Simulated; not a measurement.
## Na: single-point calculation

Na (1 atom in the cell), computed with DFT, PBE, plane waves, PAW, no spin polarisation.

The structure derives from a Materials Project entry. Figures and captions count atoms from 1; the log counts them from 0 in places.

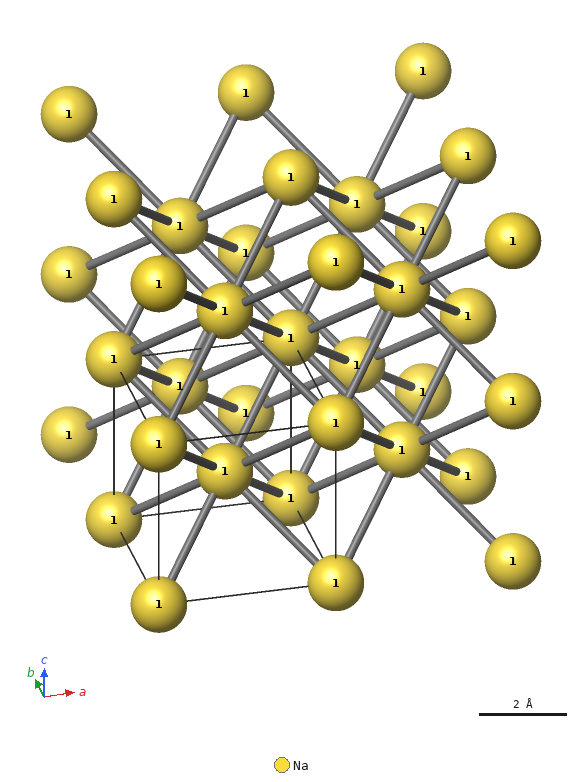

**Figure 1.** The structure as given in the input (ball-and-stick view of the cell 2 times as large as that of the calculation, set on its symmetry axes, repeated 2 × 2 × 2, seen at an oblique angle; atoms are numbered from 1 in the order of the input). Near neighbours in the crystal (not all of them lie inside the picture): Na has 8 Na at 3.64 Å.

**Results in brief**

- outcome: converged
- space group (tolerance 0.01 Å): Im-3m (229)
- electrons treated: 9
- free energy: −1486.3858 eV
- Fermi energy: 1.746 eV
- gap on the k-point mesh: none (metallic)
- pressure: 0.04 GPa
- largest force (length of the vector): under 0.001 eV/Å
- hardware: 4 threads of AMD EPYC (Zen 3), 189 GiB of memory available, shared host
- wall time: 0.83 s (CPU time 1.4 s)
- peak memory: 0.28 GiB

**Remarks**

These settings are looser than, or depart from, a standard set-up, so the numbers are not reference values for this system. The k-point mesh is coarse (a preliminary or cheap run), so energies and forces are approximate.

**Input file**
```yaml
crystal:
  lattice:
    - [-2.1040268, 2.1040268, 2.1040268]
    - [2.1040268, -2.1040268, 2.1040268]
    - [2.1040268, 2.1040268, -2.1040268]
  atoms:
    - { symbol: Na, position: [0.0, 0.0, 0.0] }
basis:
  ecutwfc: 420
kpoints:
  mp_grid: { grid: [6, 6, 6] }
hamiltonian:
  xc: pbe
scf:
  occupations: { method: gaussian, width: 0.1 }
output:
  forces: true
  stress: true
  eigenvalues: true
```

Launch command:
```bash
dft run input.yaml --threads 4 --pin off --max-ram 8192MiB --backend cpu --events-out ev --progress --plain --runs-dir out
```

**What the program printed**
```
Engine: dft, x86_64-unknown-linux-gnu
Pseudopotentials: kind: paw
Pseudopotential: Na, paw, valence charge 9, recommended cutoff 420 eV (normal), Na.paw
Functional definition: PBE
  parameter kappa = 0.804
  parameter beta = 0.06672455060314922
  exchange = pbe_x(kappa = kappa, mu = beta*pi^2/3)
  correlation = pbe_c(beta = beta)
Crystal: 1 atoms, lattice volume = 37.258 Å³
Basis set: ecut = 420 eV, 683 PW (Γ), exchange–correlation on 50×50×50 points (8 copies of the dense FFT grid, shifted against one another)
Bands: 9, of which v1, the nominal top of the filled ones, is band 5 counted from 1 (4 counted from 0)
Symmetry: 48 space group operations
Space group: Im-3m (ITA 229), of the structure as read, at distance tolerance 3.3e-5 Å
k-points: 16 of 216
Non-local potential: Na, projectors of the file, l = 0: 3, l = 1: 2, l = 2: 1
PAW form: soft (Blöchl's): semilocal exchange-correlation on the pseudo side does not see the compensation charge
PAW one-centre angular grid: Na, 110 points (default); XC on 64 Gauss nodes
Initial density: superposition of atomic densities (neutral atoms: chi_scale 0, normalization atom), corrected by the library's trained network
Initial wavefunctions: pseudopotential atomic-orbital guess
Functional: x = pbe(κ = 0.804, μ = 0.2195149727645171), c = pbe(β = 0.06672455060314922)
SCF iter   1: F=—  HF=-1486.385894 eV  |F-HF|=—  |Δ(HF+E_count)|=         —  Δρ=5.15e-4  dr2=5.08e-5  ethr=1.77e-3  ⟨swp⟩=4.9  Hψ=906  notcnv=0
preconditioner: auto → none  [insulator: Δε(μ)=0.458 eV  Ē_g=7.967 eV  σ=0.100 eV  W_gap=0.56  n_scr=12 (ndim 8)  ℏωp=6.1 eV  f_vac=0.000  D(μ)=2.48/eV (n_scr^D=18)  ε∞_Penn≈1.6]
SCF iter   2: F=—  HF=-1486.385792 eV  |F-HF|=—  |Δ(HF+E_count)|=   1.02e-4  Δρ=1.72e-4  dr2=6.36e-6  ethr=5.65e-7  ⟨swp⟩=2.1  Hψ=345  notcnv=0
SCF iter   3: F=—  HF=-1486.385810 eV  |F-HF|=—  |Δ(HF+E_count)|=   1.78e-5  Δρ=5.69e-5  dr2=9.37e-7  ethr=7.06e-8  ⟨swp⟩=2.0  Hψ=191  notcnv=0
iter 4 did not close the SCF: its close was put off for the readings that it lacked (scf_convergence_deferred on its scf_iter line)
SCF iter   4: F=-1486.385815 eV  HF=-1486.385815 eV  |F-HF|=1.21e-7  |Δ(HF+E_count)|=   5.29e-6  Δρ=2.35e-5  dr2=8.40e-8  ethr=1.04e-8  ⟨swp⟩=2.1  Hψ=209  notcnv=0
iter 5 did not close the SCF: its close was put off for the readings that it lacked (scf_convergence_deferred on its scf_iter line)
SCF iter   5: F=-1486.385815 eV  HF=-1486.385815 eV  |F-HF|=3.67e-9  |Δ(HF+E_count)|=   6.01e-8  Δρ=4.22e-6  dr2=2.51e-9  ethr=9.33e-10  ⟨swp⟩=2.0  Hψ=201  notcnv=0
SCF iter   6: F=-1486.385815 eV  HF=-1486.385815 eV  |F-HF|=2.68e-11  |Δ(HF+E_count)|=   1.96e-9  Δρ=3.83e-7  dr2=2.17e-11  ethr=2.79e-11  ⟨swp⟩=2.6  Hψ=502  notcnv=0
SCF 1 converged in 6 iterations: F = -1486.385815 eV  dr2 = 2.17e-11
  greatest PAW one-centre occupation: 0.999 electrons in one spin orbital (limit 2), on the Na atom at site 0 (counted from 0), in its partial waves of l = 0
```

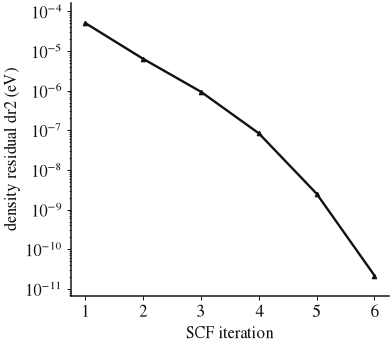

**Figure 2.** Convergence of the self-consistent field: density residual dr2 against the SCF iteration. The residual falls at every step.

```
SCF converged after 6 iterations
Free energy (F): -1486.385815 eV
Harris-Foulkes:  -1486.385815 eV  (|F-HF|=2.68e-11)
Internal energy: -1486.373432 eV  (E = F + TS)
E sigma→0 (E₀):  -1486.379624 eV
Entropy (-TS):   -0.012383 eV (-12.383 meV/atom)
Fermi energy:    1.746433 eV
--- Per-component energies (eV) ---
  E_band       = -241.298823
  E_kinetic    = 120.188928
  E_local      = -1444.203877  (includes V_loc(G=0)·N_el)
  E_nonlocal   = 115.103202
  E_hartree    = 528.397106
  E_xc         = -38.342832
  E_vxc        = -49.265019  (∫ρ·V_xc dr)
  E_paw        = -263.161917  (= ΣΔE_a)
  E_vpaw       = -39.916116  (= ΣTr[D̂ρ^β])
  E_aug_tail   = -0.000035  (compensation charges beyond the density's cutoff)
  E_ewald      = -504.354007
  E_smearing   = -0.012383  (= −TS)
  E_closure    = -0.000000  (closes the sum)
  Σ components = -1486.385815   (vs F -1486.385815, Δ=0.00e0)
--- Forces (eV/Å), atoms counted from 1 ---
  atom   1  Na     0.00000000     0.00000000    -0.00000000
  max |Σ_I F_I| component: 2.98e-32 eV/Å
--- Stress (GPa, compression-positive) ---
        0.038316       0.000000       0.000000
        0.000000       0.038316      -0.000000
        0.000000       0.000000       0.038316
  P = ⅓ Tr σ = 0.0383 GPa (0.383 kbar)
--- Band table (eV; the first three rows and the last of 16) ---
  k-point 0: bands = ["-51.2833", "-23.1874", "-23.1874", "-23.1874", "-1.5459", "13.4166", "13.4166", "13.4166", "14.4142"]
  k-point 1: bands = ["-51.2828", "-23.1962", "-23.1904", "-23.1874", "-1.0607", "9.7517", "11.7320", "12.2503", "12.6121"]
  k-point 2: bands = ["-51.2818", "-23.2137", "-23.1963", "-23.1874", "0.3689", "5.8570", "10.3665", "11.1955", "11.3630"]
  k-point 15: bands = ["-51.2798", "-23.2128", "-23.2128", "-23.2128", "6.2307", "6.2307", "6.5951", "6.5951", "6.5951"]
```
